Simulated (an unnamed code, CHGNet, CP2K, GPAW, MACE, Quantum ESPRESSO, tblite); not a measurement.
# CP2K on P6_3/mmc (COD entry) MoS2, displaced supercell (54 atoms): settings against a plane-wave reference

Wanted: CP2K inputs and outputs for P6_3/mmc (COD entry) MoS2, displaced supercell (54 atoms), checked against a plane-wave reference.

Method: the method is named at each step, in CP2K 2026.2.

The database entry behind the starting cell differs from later determinations by our own check (about 0.3 % long), so it need not match the best structure at ambient conditions.

## (1) Set-up

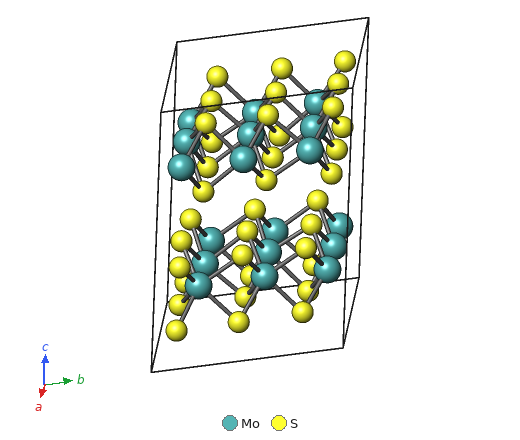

The starting structure, seen slightly off an axis (molybdenum teal, sulfur yellow).

The cell holds 54 atoms: 18 Mo and 36 S. Cell: a = 9.507 Å, b = 9.507 Å, c = 12.324 Å, α = 90.0°, β = 90.0°, γ = 120.0°. It derives from MoS2 (P6_3/mmc (measured, COD)), repeated 3×3×1. P6_3/mmc (COD entry) MoS2 (cell 3.169, 3.169, 12.32, 90, 90, 120), 3 x 3 x 1 conventional cells; every coordinate displaced by a Gaussian of 0.05 Å. Then every atom was moved at random, 0.02 Å r.m.s. a Cartesian component.

The yardstick, on the same geometry:

```
method                                           : Kohn-Sham DFT, PBE, PAW, plane waves (unnamed code); cutoff 420 eV, Γ point, fermi-dirac smearing of 0.05 eV; PAW set soft_2
r.m.s. force component                           : 1.188 eV/Å
longest force                                    : 4.817 eV/Å
pressure                                         : 4.597 GPa
gap (highest filled to lowest empty level) : 0.8354 eV
SCF cycles                                       : 12
time                                             : 11 s on 4 threads of Arm Neoverse V1, shared host
CPU time                                         : 42 s
```

## (2) PBE, DZVP-MOLOPT-SR, 600/50 Ry, diagonalisation

Method: Kohn-Sham DFT, PBE, GTH-PBE pseudopotentials, Gaussian and plane waves, DZVP-MOLOPT-SR-GTH, diagonalisation.

input.inp reads:

```
&GLOBAL
  PROJECT cell
  RUN_TYPE ENERGY_FORCE
  PRINT_LEVEL LOW
&END GLOBAL
&FORCE_EVAL
  METHOD QS
  STRESS_TENSOR ANALYTICAL
  &DFT
    BASIS_SET_FILE_NAME BASIS_MOLOPT
    POTENTIAL_FILE_NAME GTH_POTENTIALS
    &MGRID
      CUTOFF 600
      REL_CUTOFF 50
      NGRIDS 5
    &END MGRID
    &QS
      EPS_DEFAULT 1.0E-12
    &END QS
    &SCF
      SCF_GUESS ATOMIC
      EPS_SCF 5.0E-06
      MAX_SCF 200
      ADDED_MOS 36
      &DIAGONALIZATION
        ALGORITHM STANDARD
      &END DIAGONALIZATION
      &SMEAR ON
        METHOD FERMI_DIRAC
        ELECTRONIC_TEMPERATURE [K] 580
      &END SMEAR
      &MIXING
        METHOD BROYDEN_MIXING
        ALPHA 0.15
        NBROYDEN 12
      &END MIXING
      &PRINT
        &RESTART OFF
        &END RESTART
      &END PRINT
    &END SCF
    &XC
      &XC_FUNCTIONAL PBE
      &END XC_FUNCTIONAL
    &END XC
    &PRINT
      &MULLIKEN ON
      &END MULLIKEN
      &HIRSHFELD ON
        SHAPE_FUNCTION DENSITY
      &END HIRSHFELD
      &MO ON
        EIGENVALUES T
        OCCUPATION_NUMBERS T
        MO_INDEX_RANGE 223 246
        &EACH
          QS_SCF 0
        &END EACH
        ADD_LAST NUMERIC
      &END MO
    &END PRINT
  &END DFT
  &SUBSYS
    &CELL
      A 9.50700 0.00000 0.00000
      B -4.75350 8.23330 0.00000
      C 0.00000 0.00000 12.32400
    &END CELL
    &COORD
      SCALED
      Mo 0.11634 0.22549 0.24621
      Mo 0.21671 0.10681 0.73925
      S 0.11170 0.21164 0.62593
      S 0.21442 0.10675 0.12279
      S 0.23034 0.12290 0.36870
      S 0.11276 0.22635 0.87597
      Mo 0.11714 0.55776 0.25082
      Mo 0.22389 0.44286 0.74743
      S 0.12045 0.56325 0.61984
      S 0.22762 0.44965 0.11977
      S 0.23682 0.45738 0.37630
      S 0.11672 0.56369 0.87694
      Mo 0.12325 0.89579 0.24083
      Mo 0.21086 0.76400 0.75115
      S 0.10446 0.89131 0.61748
      S 0.21537 0.77486 0.12717
      S 0.22517 0.78416 0.37715
      S 0.12179 0.89267 0.87477
      Mo 0.44373 0.22129 0.24654
      Mo 0.55546 0.10974 0.75631
      S 0.44910 0.21711 0.61961
      S 0.54514 0.10257 0.12670
      S 0.55883 0.10184 0.37549
      S 0.44580 0.22286 0.87243
      Mo 0.44376 0.54956 0.25982
      Mo 0.55648 0.44448 0.75201
      S 0.45393 0.55622 0.62691
      S 0.55427 0.44681 0.12698
      S 0.55034 0.44400 0.37923
      S 0.44906 0.56042 0.87463
      Mo 0.45603 0.89318 0.25398
      Mo 0.55971 0.77246 0.74920
      S 0.44301 0.89009 0.62270
      S 0.54841 0.77449 0.11826
      S 0.54712 0.77892 0.37243
      S 0.44848 0.88421 0.87762
      Mo 0.77389 0.21511 0.25264
      Mo 0.89314 0.11080 0.74921
      S 0.78007 0.22206 0.61506
      S 0.89830 0.11720 0.12215
      S 0.89036 0.12091 0.36275
      S 0.77179 0.22062 0.87581
      Mo 0.78495 0.55964 0.25897
      Mo 0.88732 0.43314 0.74839
      S 0.77960 0.55033 0.62801
      S 0.88489 0.44027 0.12105
      S 0.88277 0.44651 0.37643
      S 0.77543 0.54536 0.87746
      Mo 0.77171 0.88706 0.25091
      Mo 0.89654 0.78108 0.75194
      S 0.78321 0.89127 0.62168
      S 0.88500 0.77348 0.12770
      S 0.89827 0.77874 0.37750
      S 0.77232 0.88447 0.87438
    &END COORD
    &KIND Mo
      BASIS_SET DZVP-MOLOPT-SR-GTH-q14
      POTENTIAL GTH-PBE-q14
    &END KIND
    &KIND S
      BASIS_SET DZVP-MOLOPT-SR-GTH-q6
      POTENTIAL GTH-PBE-q6
    &END KIND
  &END SUBSYS
  &PRINT
    &FORCES ON
    &END FORCES
    &STRESS_TENSOR ON
    &END STRESS_TENSOR
  &END PRINT
&END FORCE_EVAL
```

Launch:

```console
OMP_NUM_THREADS=2 cp2k.psmp -i input.inp > output.txt
```

Numbers of over 12 decimals in the logs are rounded to 6 here.

The log of the run:

```text
CP2K| version string:                                       CP2K version 2026.2
 CP2K| Input file name                                                 input.inp
 GLOBAL| Basis set file name                                        BASIS_MOLOPT
 GLOBAL| Potential file name                                      GTH_POTENTIALS
 GLOBAL| Run type                                                   ENERGY_FORCE
 GLOBAL| Total number of message passing processes                             1
 GLOBAL| Number of threads for this process                                    2
 TOTAL NUMBERS AND MAXIMUM NUMBERS
  Total number of            - Atomic kinds:                                   2
                             - Atoms:                                         54
                             - Shell sets:                                    54
                             - Shells:                                       324
                             - Primitive Cartesian functions:                270
                             - Cartesian basis functions:                   1062
                             - Spherical basis functions:                    936
  Maximum angular momentum of- Orbital basis functions:                        3
                             - Local part of the GTH pseudopotential:          2
                             - Non-local part of the GTH pseudopotential:      4
 SCF PARAMETERS         Density guess:                                    ATOMIC
                        max_scf:                                             200
                        eps_scf:                                        5.00E-06
                        added MOs                                        36    0
                        Mixing method:                            BROYDEN_MIXING
                                                charge density mixing in g-space
                        Smear method:                                FERMI_DIRAC
                        Electronic temperature [K]:                        580.0
                        Electronic temperature [a.u.]:                  1.84E-03
                        Accuracy threshold:                             1.00E-10
 Extrapolation method: initial_guess
 Number of electrons:                                                        468
 Number of occupied orbitals:                                                234
 Number of molecular orbitals:                                               270
 Number of orbital functions:                                                936
 Number of independent orbital functions:                                    936
 SCF WAVEFUNCTION OPTIMIZATION
  Step     Update method      Convergence         Total energy    Change
     1 NoMix/Diag. 0.15E+00     0.85290420     -1603.6773709139 -1.60E+03
     2 Broy./Diag. 0.15E+00     0.14546358     -1628.4016776829 -2.47E+01
     3 Broy./Diag. 0.15E+00     0.12665667     -1611.8216644938  1.66E+01
     4 Broy./Diag. 0.15E+00     0.06878888     -1598.7813734342  1.30E+01
[...]
16 Broy./Diag. 0.15E+00     0.00001191     -1597.4369976988  1.34E-03
    17 Broy./Diag. 0.15E+00     0.00000397     -1597.4369379494  5.97E-05
  *** SCF run converged in    17 steps ***
  Electronic density on regular grids:       -467.9999999998        0.0000000002
  Core density on regular grids:              467.9999999996       -0.0000000004
  Total charge density on r-space grids:       -0.0000000002
  Total charge density g-space grids:          -0.0000000002
  Overlap energy of the core charge distribution:               4.7944e-10
  Self energy of the core charge distribution:              -3184.953290
  Core Hamiltonian energy:                                    719.147459
  Hartree energy:                                            1092.891475
  Exchange-correlation energy:                               -224.522562
  Electronic entropic energy:                                  -1.98336e-05
  Fermi energy:                                                 0.343293
  Total energy:                                             -1597.436938
  Total energy (extrapolated to T->0):                      -1597.436928
 MO| EIGENVALUES AND OCCUPATION NUMBERS
 MO|
 MO|  Index      Eigenvalue [a.u.]        Eigenvalue [eV]             Occupation
 MO|    223               0.269944               7.345542               2.000000
 MO|    224               0.272285               7.409252               2.000000
 MO|    225               0.274929               7.481200               2.000000
[...]
MO|    245               0.380219              10.346273               0.000000
 MO|    246               0.380628              10.357421               0.000000
 MO| Sum:                                                             468.000000
 MO| E(Fermi):            0.343293 a.u.          9.341468 eV
 !-----------------------------------------------------------------------------!
                     Mulliken Population Analysis
 #  Atom  Element  Kind  Atomic population                           Net charge
       1     Mo       1         14.869928                             -0.869928
       2     Mo       1         14.839094                             -0.839094
       3     S        2          5.528998                              0.471002
[...]
53     S        2          5.617543                              0.382457
      54     S        2          5.578971                              0.421029
 # Total charge                            468.000000                  0.000000
 !-----------------------------------------------------------------------------!
 !-----------------------------------------------------------------------------!
                           Hirshfeld Charges
  #Atom  Element  Kind  Ref Charge     Population                    Net charge
      1       Mo     1      14.000         13.776                         0.224
      2       Mo     1      14.000         13.776                         0.224
      3       S      2       6.000          6.120                        -0.120
[...]
53       S      2       6.000          6.113                        -0.113
     54       S      2       6.000          6.118                        -0.118
  Total Charge                                                            0.001
 !-----------------------------------------------------------------------------!
 ENERGY| Total FORCE_EVAL ( QS ) energy [hartree]          -1597.437291
 FORCES| Atomic forces [hartree/bohr]
 FORCES|   Atom     x               y               z               |f|
 FORCES|      1 -1.03150674E-02  2.27942553E-02  2.40271408E-03   2.51346718E-02
 FORCES|      2  4.47016307E-02  5.33287307E-03  6.37701697E-02   7.80596558E-02
 FORCES|      3 -2.77901325E-02  2.86751973E-02 -3.38449720E-02   5.23453965E-02
[...]
FORCES|     53 -5.39810776E-03  2.14746767E-02 -3.10625710E-03   2.23595648E-02
 FORCES|     54  1.97687222E-02  9.57676799E-03  7.00698499E-03   2.30567713E-02
 FORCES| Sum     1.08126735E-06 -5.90399059E-07 -1.84189365E-06
 FORCES| Total atomic force                                       2.21591569E-06
 STRESS| Analytical stress tensor [bar]
 STRESS|                        x                   y                   z
 STRESS|      x        4.29563327123E+04  -7.05774961838E+03   2.69215913851E+03
 STRESS|      y       -7.05774961838E+03   4.42766348998E+04  -1.46853704986E+04
 STRESS|      z        2.69215913851E+03  -1.46853704986E+04   5.16750363006E+04
 STRESS| 1/3 Trace                                             4.63026679709E+04
```

Hardware: 2 threads of Arm Neoverse V1, shared host.

Banners, paths, timers and routine set-up lines are dropped from the logs unmarked, and long logs keep their key lines alone; longer cuts are marked.

Compared with the plane-wave run:

* r.m.s. force component: 1.222 eV/Å
* r.m.s. difference of force components: 45.05 meV/Å
* longest difference of force vectors: 172.7 meV/Å
* force difference over r.m.s. force: 3.793 %
* slope of forces against the reference's: 1.029
* correlation of force components: 0.9997
* gap (highest filled to lowest empty level): 0.8392 eV
* gap difference: 0.0038 eV
* pressure: 4.63 GPa
* pressure difference: 0.0337 GPa

Length of the force difference by element (eV/Å):

| element | atoms | mean | most |
| --- | --- | --- | --- |
| Mo | 18 | 0.054 | 0.11 |
| S | 36 | 0.077 | 0.17 |

Levels nearest the highest filled one (eV from it): -1.59, -1.52, -1.45, -1.42, -1.40, -1.19, -1.03, -0.74, -0.70, -0.58, -0.55, 0.00, 0.84, 0.90, 0.94, 0.97, 1.23, 1.27, 1.30, 1.33, 1.35, 1.39, 1.41, 1.43.

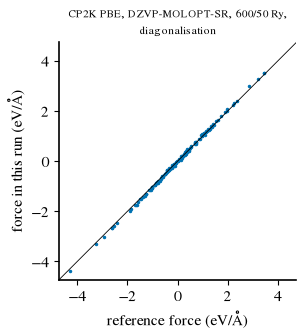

Force components against those of the reference; the line marks equality.

A closer look about Mo25, which bears the longest force: 13 atoms, nearest first, numbered in the order of the input, with positions taken from that point.

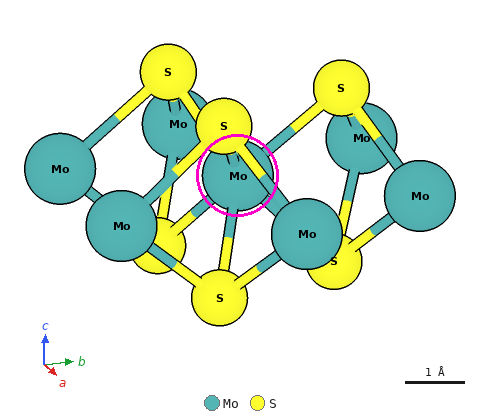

The atoms of the table, within 3.2 Å (arrows a, b, c point along x, y, z); some may hide others; the central atom is ringed.

| atom | x | y | z | distance (Å) | bonds | Hirshfeld charge (e) | Fx | Fy | Fz (eV/Å) |
| --- | --- | --- | --- | --- | --- | --- | --- | --- | --- |
| Mo25 | 0.00 | 0.00 | 0.00 | 0.00 | 6 | 0.22 | -0.19 | 2.24 | -4.38 |
| S11 | -1.53 | -0.76 | 1.44 | 2.23 | 3 | -0.12 | -1.64 | -1.73 | 1.20 |
| S29 | 1.52 | -0.87 | 1.47 | 2.28 | 3 | -0.11 | 1.40 | -0.61 | 0.61 |
| S35 | -0.11 | 1.89 | 1.39 | 2.35 | 3 | -0.12 | 1.96 | -0.35 | 2.08 |
| S28 | 1.54 | -0.85 | -1.64 | 2.40 | 3 | -0.11 | 0.70 | 0.18 | 0.26 |
| S10 | -1.58 | -0.82 | -1.73 | 2.48 | 3 | -0.10 | 0.18 | 0.04 | 0.88 |
| S34 | -0.07 | 1.85 | -1.74 | 2.55 | 3 | -0.10 | 0.77 | -0.17 | 1.28 |
| Mo1 | -1.57 | -2.67 | -0.17 | 3.10 | 6 | 0.22 | -0.53 | 1.17 | 0.12 |
| Mo19 | 1.56 | -2.70 | -0.16 | 3.13 | 6 | 0.22 | 0.46 | 0.24 | 0.52 |
| Mo7 | -3.14 | 0.07 | -0.11 | 3.15 | 6 | 0.23 | -1.29 | -0.61 | -0.13 |
| Mo49 | 1.51 | 2.78 | -0.11 | 3.17 | 6 | 0.23 | 1.26 | 0.19 | -1.04 |
| Mo43 | 3.20 | 0.08 | -0.01 | 3.20 | 6 | 0.23 | -1.75 | -0.85 | -2.65 |
| Mo31 | -1.52 | 2.83 | -0.07 | 3.21 | 6 | 0.22 | -3.32 | -1.89 | -2.48 |

Forces lie 3.8 % from the reference's.

## (3) PBE, TZVP-MOLOPT (SR for Mo), 600/50 Ry, diagonalisation

Method: Kohn-Sham DFT, PBE, GTH-PBE pseudopotentials, Gaussian and plane waves, TZVP-MOLOPT-GTH, diagonalisation.

input.inp: that of step 2 with these lines changed.

```diff
@@ -10,2 +10,3 @@
     BASIS_SET_FILE_NAME BASIS_MOLOPT
+    BASIS_SET_FILE_NAME BASIS_MOLOPT_UCL
     POTENTIAL_FILE_NAME GTH_POTENTIALS
@@ -69,7 +70,30 @@
     &COORD
-      SCALED
-[... 54 atom lines left out: the same atoms as in the first run ...]
+      Mo 0.03418 1.85653 3.03429
+      Mo 1.55254 0.87940 9.11052
+      S 0.05590 1.74250 7.71396
+      S 1.53105 0.87890 1.51326
+      S 1.60564 1.01187 4.54386
+      S -0.00395 1.86361 10.79545
+      Mo -1.53766 4.59221 3.09111
+      Mo 0.02339 3.64620 9.21133
+      S -1.53229 4.63741 7.63891
+      S 0.02657 3.70210 1.47605
+      S 0.07729 3.76575 4.63752
+      S -1.56984 4.64103 10.80741
+      Mo -3.08640 7.37531 2.96799
+      Mo -1.62703 6.29024 9.25717
+      S -3.24374 7.33842 7.60982
+      S -1.63577 6.37965 1.56724
+      S -1.58681 6.45622 4.64800
+      S -3.08545 7.34962 10.78067
+      Mo 3.16664 1.82195 3.03836
+      Mo 4.75911 0.90352 9.32076
+[... 30 atom lines left out ...]
+      S 3.20933 7.33809 7.66158
+      S 4.73696 6.36829 1.57377
+      S 4.83811 6.41160 4.65231
+      S 3.13812 7.28211 10.77586
     &END COORD
     &KIND Mo
-      BASIS_SET DZVP-MOLOPT-SR-GTH-q14
+      BASIS_SET TZVP-MOLOPT-SR-GTH-q14
       POTENTIAL GTH-PBE-q14
@@ -77,3 +101,3 @@
     &KIND S
-      BASIS_SET DZVP-MOLOPT-SR-GTH-q6
+      BASIS_SET TZVP-MOLOPT-GTH-q6
       POTENTIAL GTH-PBE-q6
```

Launch:

```console
OMP_NUM_THREADS=1 mpirun -np 4 cp2k.psmp -i input.inp > output.txt
```

The log of the run:

```text
CP2K| version string:                                       CP2K version 2026.2
 CP2K| Input file name                                                 input.inp
 GLOBAL| Basis set file name                                        BASIS_MOLOPT
 GLOBAL| Potential file name                                      GTH_POTENTIALS
 GLOBAL| Run type                                                   ENERGY_FORCE
 GLOBAL| Total number of message passing processes                             4
 GLOBAL| Number of threads for this process                                    1
 TOTAL NUMBERS AND MAXIMUM NUMBERS
  Total number of            - Atomic kinds:                                   2
                             - Atoms:                                         54
[... lines left out ...]
                        Smear method:                                FERMI_DIRAC
[... lines left out ...]
 Number of electrons:                                                        468
[... lines left out ...]
  Step     Update method    Convergence         Total energy    Change
[... lines left out ...]
  *** SCF run converged in    17 steps ***
[... lines left out ...]
  Fermi energy:                                                 0.341687
  Total energy:                                             -1597.632591
  Total energy (extrapolated to T->0):                      -1597.632582
[... lines left out ...]
 MO| E(Fermi):            0.341687 a.u.          9.297788 eV
[... lines left out ...]
 !-----------------------------------------------------------------------------!
 !-----------------------------------------------------------------------------!
                           Hirshfeld Charges
  #Atom  Element  Kind  Ref Charge     Population                    Net charge
      1       Mo     1      14.000         13.773                         0.227
      2       Mo     1      14.000         13.773                         0.227
      3       S      2       6.000          6.122                        -0.122
[...]
53       S      2       6.000          6.115                        -0.115
     54       S      2       6.000          6.119                        -0.119
  Total Charge                                                            0.001
 !-----------------------------------------------------------------------------!
 ENERGY| Total FORCE_EVAL ( QS ) energy [hartree]          -1597.632759
 FORCES| Atomic forces [hartree/bohr]
 FORCES|   Atom     x               y               z               |f|
 FORCES|      1 -1.02180759E-02  2.27144669E-02  2.50998299E-03   2.50331000E-02
 FORCES|      2  4.45463317E-02  5.38327804E-03  6.34609418E-02   7.77215960E-02
 FORCES|      3 -2.75205821E-02  2.79910298E-02 -3.38346335E-02   5.18233790E-02
[...]
FORCES|     53 -4.94229493E-03  2.12394224E-02 -2.71759249E-03   2.19755466E-02
 FORCES|     54  1.92120198E-02  9.41327986E-03  7.45165575E-03   2.26547724E-02
 FORCES| Sum     9.44675849E-07 -1.05605622E-06 -2.63756618E-06
 FORCES| Total atomic force                                       2.99406455E-06
 STRESS| Analytical stress tensor [bar]
 STRESS|                        x                   y                   z
 STRESS|      x        4.56651016911E+04  -7.09336608752E+03   2.65324009839E+03
 STRESS|      y       -7.09336608752E+03   4.71290100599E+04  -1.45666120123E+04
 STRESS|      z        2.65324009839E+03  -1.45666120123E+04   6.00484755675E+04
 STRESS| 1/3 Trace                                             5.09475291061E+04
```

Hardware: 4 MPI ranks.

Against the reference:

| Quantity | Value |
| --- | --- |
| r.m.s. force component | 1.213 eV/Å |
| r.m.s. difference of force components | 44.54 meV/Å |
| longest difference of force vectors | 142.5 meV/Å |
| force difference over r.m.s. force | 3.75 % |
| slope of forces against the reference's | 1.021 |
| correlation of force components | 0.9995 |
| gap (highest filled to lowest empty level) | 0.8413 eV |
| gap difference | 0.0059 eV |
| pressure | 5.095 GPa |
| pressure difference | 0.4982 GPa |

Against the first run (3.8 %), the force difference from the reference is 3.8 %, with 1242 basis functions against 936.

(Part 1 of 3 ends here.)

[Also dropped from logs without a mark: logging warnings of Python, and SIESTA's first energy breakdown and zero terms.]

[Logs are printed without paths, hosts, clocks, repeated set-up lines and the standing remarks that a program may print on its own settings, such as how far it seeks lower states.]

[Hosts, paths, dates, database ids (printed as entryN), source tags and the programs' standing remarks are cut or masked in the printed files.]

[This study's Quantum ESPRESSO runs used version 7.5.]
